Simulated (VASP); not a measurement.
# Bi2Te3 (Tellurobismuthite): cell size against the level of theory, part 2 of 4

How close do the usual functionals, with and without dispersion, come to the cell of Bi2Te3 (Tellurobismuthite)? LASPH is on for some levels and off for others; the table marks which. The start is a cell from a database of measured crystal structures.

VASP 6.6.1, plane waves and PAW; the level of theory is named at each step.

So far. Step 2 (Relaxation with LDA): It ends with a largest force of 0.006 eV/Å and a pressure of -0.03 GPa. The volume lies -3.1 % from that of the database's start, which holds the thermal and zero-point expansion of its experiment. LDA is known to overbind. The conventional cell has a = 4.362 and c = 29.873 Å.

### Step 3. Relaxation with PBEsol

This step: PBEsol; plane waves and PAW (Bi_d, Te) (VASP 6.6.1).

PBEsol restores the gradient expansion of exchange and is tuned for the cells of solids.

INCAR

```
SYSTEM = Bi2Te3
PREC = Accurate
ENCUT = 520
EDIFF = 1E-06
NELM = 100
ISMEAR = -1
SIGMA = 0.05
LREAL = .FALSE.
ALGO = Normal
GGA = PS
NBANDS = 30
LORBIT = 11
LWAVE = .FALSE.
LCHARG = .FALSE.
KPAR = 4
IBRION = 2
NSW = 60
ISIF = 3
EDIFFG = -0.01
```

POSCAR

```
Bi2Te3
1.0
   -4.3860000000      0.0000000000      0.0000000000
    2.1930000000     -3.7983874210      0.0000000000
    2.1930000000      1.2661291403     10.1656666667
Bi Te
2 3
Direct
    0.8000000000      0.4000000000      0.2000000000
    0.2000000000      0.6000000000      0.8000000000
    0.0000000000      0.0000000000      0.0000000000
    0.4190000000      0.2095000000      0.6285000000
    0.5810000000      0.7905000000      0.3715000000
```

KPOINTS

```
Automatic mesh
0
Gamma
7 7 7
0 0 0
```

Potentials, in the order of the species: Bi_d and Te (PBE family, release 64).

Run with:

```
> mpirun -np 4 vasp_std
```

Log:

```text
[banner, memory and clock lines left out]
running    4 mpi-ranks, on    1 nodes
 distrk:  each k-point on    1 cores,    4 groups
 distr:  one band on    1 cores,    1 groups

 POSCAR found type information on POSCAR BiTe
 POSCAR found :  2 types and       5 ions
 [... a notice as in an earlier step ...]

 LDA part: xc-table for (Slater+PW92), standard interpolation
 POSCAR, INCAR and KPOINTS ok, starting setup
 FFT: planning ... GRIDC
 FFT: planning ... GRID_SOFT
 FFT: planning ... GRID
 WAVECAR not read
 entering main loop
       N       E                     dE             d eps       ncg     rms          rms(c)
DAV:   1     0.433333600866E+03    0.43333E+03   -0.21774E+04  2640   0.154E+03
DAV:   2     0.270331876678E+02   -0.40630E+03   -0.39323E+03  2814   0.390E+02
DAV:   3    -0.185493141071E+02   -0.45583E+02   -0.43570E+02  3412   0.143E+02
DAV:   4    -0.204711249002E+02   -0.19218E+01   -0.19044E+01  3012   0.307E+01
DAV:   5    -0.205647419928E+02   -0.93617E-01   -0.93573E-01  3724   0.692E+00    0.781E+00
DAV:   6    -0.202928813166E+02    0.27186E+00   -0.42481E-01  3342   0.492E+00    0.582E+00
DAV:   7    -0.202933154050E+02   -0.43409E-03   -0.22172E-01  3246   0.218E+00    0.986E-01
DAV:   8    -0.202921261736E+02    0.11892E-02   -0.29117E-02  2964   0.105E+00    0.536E-01
DAV:   9    -0.202915763952E+02    0.54978E-03   -0.30672E-03  3016   0.391E-01    0.340E-01
DAV:  10    -0.202916908451E+02   -0.11445E-03   -0.94988E-04  2946   0.170E-01    0.726E-02
DAV:  11    -0.202917000993E+02   -0.92542E-05   -0.68326E-05  3190   0.554E-02    0.376E-02
DAV:  12    -0.202917022545E+02   -0.21552E-05   -0.19440E-05  2852   0.207E-02    0.239E-02
DAV:  13    -0.202917010160E+02    0.12384E-05   -0.42718E-06  2622   0.107E-02    0.731E-03
DAV:  14    -0.202917012027E+02   -0.18668E-06   -0.70742E-07  1620   0.548E-03
   1 F= -.20291701E+02 E0= -.20291576E+02  d E =-.202917E+02
 curvature:   0.00 expect dE= 0.000E+00 dE for cont linesearch  0.000E+00
 trial: gam= 0.00000 g(F)=  0.984E-03 g(S)=  0.115E-01 ort = 0.000E+00 (trialstep = 0.100E+01)
 search vector abs. value=  0.125E-01
 bond charge predicted
       N       E                     dE             d eps       ncg     rms          rms(c)
DAV:   1    -0.204184633870E+02   -0.12676E+00   -0.36561E+00  3364   0.206E+01    0.200E+00
DAV:   2    -0.203162994947E+02    0.10216E+00   -0.21343E-01  3292   0.534E+00    0.818E-01
DAV:   3    -0.202940977849E+02    0.22202E-01   -0.70268E-02  3358   0.280E+00    0.150E-01
DAV:   4    -0.202938368114E+02    0.26097E-03   -0.40369E-03  3974   0.501E-01    0.133E-01
DAV:   5    -0.202938598054E+02   -0.22994E-04   -0.23278E-04  3272   0.120E-01    0.788E-02
DAV:   6    -0.202938757758E+02   -0.15970E-04   -0.82875E-05  3780   0.650E-02    0.245E-02
DAV:   7    -0.202938763614E+02   -0.58559E-06   -0.51945E-06  3024   0.209E-02
   2 F= -.20293876E+02 E0= -.20293733E+02  d E =-.217516E-02
[...]
3 F= -.20295524E+02 E0= -.20295388E+02  d E =-.382301E-02
[...]
4 F= -.20295746E+02 E0= -.20295606E+02  d E =-.221804E-03
 trial-energy change:   -0.000222  1 .order   -0.000224   -0.000267   -0.000181
 step:   2.8627(harm=  2.8627)  dis= 0.00196  next Energy=   -20.295939 (dE=-0.415E-03)
 bond charge predicted
       N       E                     dE             d eps       ncg     rms          rms(c)
DAV:   1    -0.202977467839E+02   -0.20006E-02   -0.12683E-01  2700   0.205E+00    0.249E-01
DAV:   2    -0.202966099971E+02    0.11368E-02   -0.58894E-03  3312   0.698E-01    0.150E-01
DAV:   3    -0.202960511269E+02    0.55887E-03   -0.83065E-04  3528   0.231E-01    0.679E-02
DAV:   4    -0.202959320483E+02    0.11908E-03   -0.25845E-04  3444   0.166E-01    0.165E-02
DAV:   5    -0.202959344587E+02   -0.24105E-05   -0.67163E-05  3042   0.686E-02    0.954E-03
DAV:   6    -0.202959341234E+02    0.33531E-06   -0.31298E-06  2348   0.153E-02
   5 F= -.20295934E+02 E0= -.20295785E+02  d E =-.409912E-03
 curvature:  -1.46 expect dE=-0.105E-05 dE for cont linesearch -0.981E-07
 trial: gam=-0.01958 g(F)=  0.545E-07 g(S)=  0.663E-06 ort = 0.446E-05 (trialstep = 0.131E+01)
 search vector abs. value=  0.656E-06
 reached required accuracy - stopping structural energy minimisation
```

The job ended after 2.8 min (4 MPI ranks of Intel Xeon Platinum 8259CL at 2.50GHz (Skylake/Cascade Lake), shared host; peak memory 1.8 GiB; 11 min of CPU time).

Parts of OUTCAR (step 3):

```text
The static configuration has the point symmetry D_3d.

 Found     44 irreducible k-points:

   NELECT =      48.0000    total number of electrons

 E-fermi :   6.2881

 k-point     1 :       0.0000    0.0000    0.0000
  band No.  band energies     occupation
    ...
     20       4.4390      2.00000
     21       4.4390      2.00000
     22       5.2940      2.00000
     23       5.2940      2.00000
     24       6.1862      1.76928
     25       6.3834      0.25857
     26       6.7940      0.00008
     27       6.7940      0.00008
     28       8.0990      0.00000
     29       8.3044      0.00000
    ...

 k-point     2 :       0.1429    0.0000    0.0000
  band No.  band energies     occupation
    ...
     20       4.5479      2.00000
     21       4.6168      2.00000
     22       5.0328      2.00000
     23       5.3069      2.00000
     24       5.7295      1.99997
     25       7.1568      0.00000
     26       7.3476      0.00000
     27       7.3617      0.00000
     28       8.2245      0.00000
     29       8.4147      0.00000
    ...

  Total        0.0053665      0.0053665      0.0033290     -0.0000000     -0.0000000      0.0000000
  in kB        0.0512841      0.0512841      0.0318132     -0.0000000     -0.0000000      0.0000000
  external PRESSURE =       0.0447938 kB  Pullay stress =       0.0000000 kB

  energy-cutoff  :      520.00
  volume of cell :      167.66
      direct lattice vectors                 reciprocal lattice vectors
    -4.382285870 -0.000000000  0.000000000    -0.228191412 -0.131746373  0.066133886
     2.191142935 -3.795170890 -0.000000000     0.000000000 -0.263492746  0.033066943
     2.191142935  1.265056963 10.080560939     0.000000000 -0.000000000  0.099200829

 POSITION                                       TOTAL-FORCE (eV/Angst)
 -----------------------------------------------------------------------------------
     -2.19114     -1.26506      2.01512         0.000000      0.000000     -0.000645
      2.19114     -1.26506      8.06544        -0.000000     -0.000000      0.000645
     -4.38229     -0.00000      0.00000         0.000000      0.000000      0.000000
      0.00000     -0.00000      6.33928        -0.000000      0.000000     -0.000387
     -0.00000     -2.53011      3.74128         0.000000     -0.000000      0.000387
 -----------------------------------------------------------------------------------
    total drift:                                0.000000     -0.000000     -0.000000

  FREE ENERGIE OF THE ION-ELECTRON SYSTEM (eV)
  ---------------------------------------------------
  free  energy   TOTEN  =       -20.2959341234 eV

  energy  without entropy=      -20.2956354992  energy(sigma->0) =      -20.29578481

 total charge
# of ion       s       p       d       tot
------------------------------------------
    1        1.591   1.142   9.947  12.681
    2        1.591   1.142   9.947  12.681
    3        1.387   1.964   0.024   3.376
    4        1.408   1.901   0.026   3.335
    5        1.408   1.901   0.026   3.335
--------------------------------------------------
tot          7.385   8.051  19.971  35.407

[... 8 parts as in an earlier step ...]

[... 5 further parts left out ...]
```

CONTCAR:

```
Bi2Te3
   1.00000000000000
    -4.3822858697479150   -0.0000000000000001    0.0000000000000000
     2.1911429348739575   -3.7951708898487264   -0.0000000000001042
     2.1911429348739575    1.2650569632498829   10.0805609391376123
  Bi              Te
     2     3
Direct
     0.7999342616033294    0.3999671308016647    0.1999013924050011
     0.2000657383966707    0.6000328691983353    0.8000986075949990
     1.0000000000000000    0.0000000000000000    0.0000000000000000
     0.4192413298618116    0.2096206649309058    0.6288619947927245
     0.5807586701381884    0.7903793350690942    0.3711380052072755
```

The PAW data sets were made with PBE, which is usual practice but a small mismatch for other functionals.

Relaxation path:

| step | energy less that of the first step (eV) | largest force (eV/Å) | pressure (GPa) | volume (Å³) |
| --- | --- | --- | --- | --- |
| 1 | 0.0000 | 0.0954 | -0.58 | 169.36 |
| 2 | -0.0022 | 0.0573 | 0.44 | 166.38 |
| 3 | -0.0038 | 0.0150 | 0.02 | 167.54 |
| 4 | -0.0040 | 0.0106 | 0.02 | 167.58 |
| 5 | -0.0042 | 0.0006 | 0.00 | 167.66 |

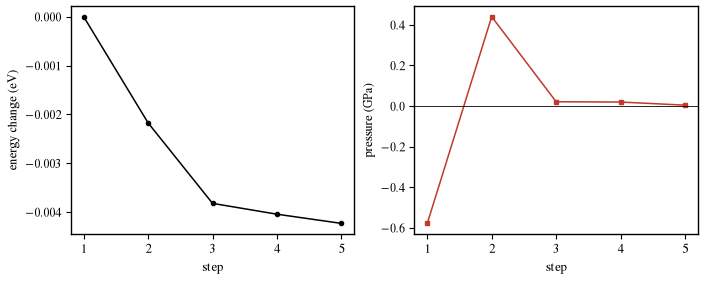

Energy and pressure along the relaxation.

| conventional cell, symmetrised | before | after | change |
| --- | --- | --- | --- |
| a (Å) | 4.386 | 4.382 | -0.1 % |
| b (Å) | 4.386 | 4.382 | -0.1 % |
| c (Å) | 30.497 | 30.242 | -0.8 % |
| volume (Å³/atom) | 33.87 | 33.53 | -1.0 % |

Final coordinates:

```cif
data_structure
_symmetry_space_group_name_H-M 'P 1'
_symmetry_Int_Tables_number 1
_cell_length_a 4.3823
_cell_length_b 4.3823
_cell_length_c 10.3932
_cell_angle_alpha 90.000
_cell_angle_beta 102.171
_cell_angle_gamma 120.000
_cell_volume 167.66
loop_
_atom_site_label
_atom_site_type_symbol
_atom_site_fract_x
_atom_site_fract_y
_atom_site_fract_z
_atom_site_occupancy
Bi1 Bi 0.79993 0.39997 0.19990 1
Bi2 Bi 0.20007 0.60003 0.80010 1
Te3 Te 0.00000 0.00000 0.00000 1
Te4 Te 0.41924 0.20962 0.62886 1
Te5 Te 0.58076 0.79038 0.37114 1
```

Numbers from this step:

| Property | Result |
| --- | --- |
| free energy (TOTEN) | -20.30 eV |
| energy at zero smearing | -20.30 eV |
| Fermi energy | 6.288 eV |
| pressure | 0.004479 GPa |
| SCF cycles over all ionic steps | 40 |
| gap on the k-mesh | 0.1972 eV |
| least direct gap on the k-mesh | 0.1972 eV |

It ends at 33.53 Å³/atom, -1.0 % from the start, with 0.00 GPa left. The conventional cell has a = 4.382 and c = 30.242 Å.

### Step 4. Relaxation with PBE

This step: PBE; plane waves and PAW (Bi_d, Te) (VASP 6.6.1).

PBE, the usual starting point, adds the gradient of the density.

Edit INCAR of step 3 so:

```diff
@@ -9,3 +9,3 @@
 ALGO = Normal
-GGA = PS
+GGA = PE
 NBANDS = 30
```

POSCAR is that of step 3.

KPOINTS is that of step 3.

Run with:

```
> mpirun -np 4 vasp_std
```

Log:

```text
[banner, memory and clock lines left out]
running    4 mpi-ranks, on    1 nodes
[...]
LDA part: xc-table for (Slater+PW92), standard interpolation
 POSCAR, INCAR and KPOINTS ok, starting setup
[...]
entering main loop
       N       E                     dE             d eps       ncg     rms          rms(c)
DAV:   1     0.435769822730E+03    0.43577E+03   -0.21804E+04  2640   0.154E+03
DAV:   2     0.290571531764E+02   -0.40671E+03   -0.39359E+03  2814   0.390E+02
DAV:   3    -0.165819412123E+02   -0.45639E+02   -0.43604E+02  3404   0.143E+02
DAV:   4    -0.185094043917E+02   -0.19275E+01   -0.19106E+01  3006   0.308E+01
[...]
DAV:  12    -0.183343776135E+02   -0.57622E-05   -0.11065E-05  2590   0.176E-02    0.187E-02
DAV:  13    -0.183343795523E+02   -0.19388E-05   -0.51410E-06  2538   0.119E-02    0.362E-03
DAV:  14    -0.183343795716E+02   -0.19243E-07   -0.37255E-07  1638   0.513E-03
   1 F= -.18334380E+02 E0= -.18334290E+02  d E =-.183344E+02
[... from here on, the cycles between the ionic steps are left out ...]
   2 F= -.18361978E+02 E0= -.18361897E+02  d E =-.275981E-01
   3 F= -.18371472E+02 E0= -.18371389E+02  d E =-.370922E-01
   4 F= -.18377001E+02 E0= -.18376908E+02  d E =-.552953E-02
   5 F= -.18380599E+02 E0= -.18380482E+02  d E =-.912728E-02
   6 F= -.18380622E+02 E0= -.18380508E+02  d E =-.915064E-02
   7 F= -.18382438E+02 E0= -.18382327E+02  d E =-.181594E-02
   8 F= -.18387002E+02 E0= -.18386902E+02  d E =-.637970E-02
   9 F= -.18392463E+02 E0= -.18392384E+02  d E =-.118409E-01
  10 F= -.18390584E+02 E0= -.18390536E+02  d E =-.996133E-02
  11 F= -.18393556E+02 E0= -.18393491E+02  d E =-.129331E-01
  12 F= -.18394896E+02 E0= -.18394842E+02  d E =-.134091E-02
  13 F= -.18394896E+02 E0= -.18394841E+02  d E =-.134032E-02
  14 F= -.18395909E+02 E0= -.18395862E+02  d E =-.101347E-02
  15 F= -.18396213E+02 E0= -.18396170E+02  d E =-.131734E-02
[...]
reached required accuracy - stopping structural energy minimisation
```

Elapsed: 8 min, on 4 MPI ranks; peak memory 1.8 GiB; 32 min of CPU time.

OUTCAR, selected parts (step 4):

```text
  Total       -0.0206980     -0.0206980      0.0251670      0.0000000     -0.0000000      0.0000000
  in kB       -0.1828569     -0.1828569      0.2223385      0.0000000     -0.0000000      0.0000000
  external PRESSURE =      -0.0477918 kB  Pullay stress =       0.0000000 kB

 POSITION                                       TOTAL-FORCE (eV/Angst)
 -----------------------------------------------------------------------------------
     -2.22573     -1.28503      2.05077        -0.000000      0.000000     -0.001808
      2.22573     -1.28503      8.51717        -0.000000     -0.000000      0.001808
      0.00000     -0.00000      0.00000         0.000000     -0.000000      0.000000
      0.00000     -0.00000      6.79541         0.000000     -0.000000      0.004511
     -0.00000     -2.57006      3.77253        -0.000000      0.000000     -0.004511
 -----------------------------------------------------------------------------------
    total drift:                               -0.000000      0.000000      0.000000

  FREE ENERGIE OF THE ION-ELECTRON SYSTEM (eV)
  ---------------------------------------------------
  free  energy   TOTEN  =       -18.3962132292 eV

  energy  without entropy=      -18.3961266721  energy(sigma->0) =      -18.39616995

[... 2 parts as in an earlier step ...]

[... 2 further parts left out ...]
[key lines of the parts left out:]
E-fermi :   5.4409
```

The bonds form layers, held to each other by dispersion, which PBE lacks, so the spacing between them is unreliable.

The steps of the relaxation:

| step | energy less that of the first step (eV) | largest force (eV/Å) | pressure (GPa) | volume (Å³) |
| --- | --- | --- | --- | --- |
| 1 | 0.0000 | 0.0277 | 1.89 | 169.36 |
| 2 | -0.0276 | 0.3450 | -0.89 | 179.34 |
| 3 | -0.0371 | 0.2420 | 0.00 | 175.86 |
| 4 | -0.0426 | 0.1732 | -0.01 | 176.35 |
| 5 | -0.0462 | 0.1156 | 0.02 | 177.25 |
| 6 | -0.0462 | 0.1036 | 0.00 | 177.18 |
| 7 | -0.0481 | 0.0940 | 0.04 | 177.34 |
| 8 | -0.0526 | 0.0648 | 0.06 | 177.82 |
| 9 | -0.0581 | 0.0107 | 0.13 | 178.78 |
| 10 | -0.0562 | 0.1171 | 0.35 | 180.70 |
| 11 | -0.0592 | 0.0456 | 0.21 | 179.55 |
| 12 | -0.0605 | 0.0605 | -0.11 | 181.18 |
| 13 | -0.0605 | 0.0581 | -0.11 | 181.11 |
| 14 | -0.0615 | 0.0232 | -0.04 | 181.26 |
| 15 | -0.0618 | 0.0045 | 0.00 | 181.35 |

| conventional cell, symmetrised | before | after | change |
| --- | --- | --- | --- |
| a (Å) | 4.386 | 4.451 | +1.5 % |
| b (Å) | 4.386 | 4.451 | +1.5 % |
| c (Å) | 30.497 | 31.704 | +4.0 % |
| volume (Å³/atom) | 33.87 | 36.27 | +7.1 % |

The atoms that moved most (Å, as changes of fractional coordinates times the final cell):

| atom | dx | dy | dz | length |
| --- | --- | --- | --- | --- |
| Te5 | 0.000 | 0.000 | -0.153 | 0.153 |
| Te4 | 0.000 | 0.000 | 0.153 | 0.153 |
| Bi1 | 0.000 | 0.000 | -0.063 | 0.063 |
| Bi2 | 0.000 | 0.000 | 0.063 | 0.063 |

Final coordinates:

```xyz
5
Lattice="-4.4515 0.0000 0.0000 2.2257 -3.8551 0.0000 2.2257 1.2850 10.5679" Properties=species:S:1:pos:R:3 pbc="T T T"
Bi   -2.2257   -1.2850    2.0508
Bi    2.2257   -1.2850    8.5172
Te    0.0000    0.0000    0.0000
Te    0.0000    0.0000    6.7954
Te    0.0000   -2.5701    3.7725
```

It ends at 36.27 Å³/atom, +7.1 % from the start, with 0.00 GPa left. The conventional cell has a = 4.451 and c = 31.704 Å.

### Step 5. Relaxation with r2SCAN

This step: r2SCAN; plane waves and PAW (Bi_d, Te) (VASP 6.6.1).

r2SCAN adds the kinetic-energy density, costs more than a GGA and is run with LASPH.

Edit INCAR of step 4 so:

```diff
@@ -9,3 +9,4 @@
 ALGO = Normal
-GGA = PE
+METAGGA = R2SCAN
+LASPH = .TRUE.
 NBANDS = 30
```

POSCAR is that of step 4.

KPOINTS is that of step 4.

Run with:

```
> mpirun -np 4 vasp_std
```

Log:

```text
[banner, memory and clock lines left out]
running    4 mpi-ranks, on    1 nodes
[...]
[... a notice as in an earlier step ...]

 LDA part: xc-table for (None), standard interpolation
 POSCAR, INCAR and KPOINTS ok, starting setup
[...]
entering main loop
       N       E                     dE             d eps       ncg     rms          rms(c)
DAV:   1     0.263884567597E+03    0.26388E+03   -0.22379E+04  2640   0.159E+03
DAV:   2    -0.155348323667E+03   -0.41923E+03   -0.40578E+03  2806   0.401E+02
DAV:   3    -0.202374805744E+03   -0.47026E+02   -0.44943E+02  3418   0.148E+02
DAV:   4    -0.204375036461E+03   -0.20002E+01   -0.19824E+01  3084   0.319E+01
[...]
DAV:  12    -0.194519732056E+03   -0.56947E-05   -0.30153E-05  2934   0.353E-02    0.271E-02
DAV:  13    -0.194519741830E+03   -0.97741E-05   -0.23585E-05  2756   0.316E-02    0.151E-02
DAV:  14    -0.194519742035E+03   -0.20530E-06   -0.14057E-06  1898   0.791E-03
   1 F= -.19451974E+03 E0= -.19451972E+03  d E =-.194520E+03
[... from here on, the cycles between the ionic steps are left out ...]
   2 F= -.19454326E+03 E0= -.19454325E+03  d E =-.235195E-01
   3 F= -.19454455E+03 E0= -.19454453E+03  d E =-.248050E-01
   4 F= -.19455713E+03 E0= -.19455711E+03  d E =-.125832E-01
   5 F= -.19456224E+03 E0= -.19456222E+03  d E =-.176936E-01
   6 F= -.19456854E+03 E0= -.19456852E+03  d E =-.629776E-02
   7 F= -.19458071E+03 E0= -.19458070E+03  d E =-.184661E-01
   8 F= -.19458133E+03 E0= -.19458132E+03  d E =-.190859E-01
   9 F= -.19458455E+03 E0= -.19458455E+03  d E =-.223115E-01
  10 F= -.19458753E+03 E0= -.19458752E+03  d E =-.297462E-02
  11 F= -.19459430E+03 E0= -.19459429E+03  d E =-.974370E-02
  12 F= -.19459769E+03 E0= -.19459768E+03  d E =-.131329E-01
  13 F= -.19459813E+03 E0= -.19459813E+03  d E =-.135828E-01
  14 F= -.19459865E+03 E0= -.19459864E+03  d E =-.512363E-03
[...]
trial-energy change:   -0.000512  1 .order   -0.000519   -0.000580   -0.000459
 step:   1.1926(harm=  1.4280)  dis= 0.01111  next Energy=  -194.599524 (dE=-0.139E-02)
[...]
N       E                     dE             d eps       ncg     rms          rms(c)
DAV:   1    -0.194595354751E+03    0.32927E-02   -0.11410E+00  3000   0.553E+00    0.303E-01
 hard stop encountered!  aborting job ...
|                                                                             |
|           W    W    AA    RRRRR   N    N  II  N    N   GGGG   !!!           |
|           W    W   A  A   R    R  NN   N  II  NN   N  G    G  !!!           |
|           W    W  A    A  R    R  N N  N  II  N N  N  G       !!!           |
|           W WW W  AAAAAA  RRRRR   N  N N  II  N  N N  G  GGG   !            |
|           WW  WW  A    A  R   R   N   NN  II  N   NN  G    G                |
|           W    W  A    A  R    R  N    N  II  N    N   GGGG   !!!           |
|                                                                             |
|     The electronic self-consistency was not achieved in the given           |
|     number of steps (NELM). The forces and other quantities evaluated       |
|     might not be reliable so examine the results carefully. If you find     |
|     spurious results, we suggest increasing NELM, if you were close to      |
|     convergence or switching to a different ALGO or adjusting the           |
|     density mixing parameters otherwise.                                    |
|                                                                             |

 soft stop encountered!  aborting job ...
```

Wall time 31 min (4 MPI ranks).

The run was stopped at its time limit, by a STOPCAR file.

By then 14 ionic steps had been finished.

More ranks or a longer limit would be the way on, or going on from the last geometry.

[end of part 2 of 4]

[Lines on the potential files, build, host, timing and source positions are cut from VASP's logs without a mark.]

[Logs are printed without paths, hosts, clocks, repeated set-up lines and the standing remarks that a program may print on its own settings, such as how far it seeks lower states.]

[Hosts, paths, dates, database ids (printed as entryN), source tags and the programs' standing remarks are cut or masked in the printed files.]

[A measured line is paired with the nearest computed mode of its activity, which favours agreement.]

[In band tables of VASP the shares of atoms and orbitals are scaled to a sum of 1 inside the atoms' spheres.]
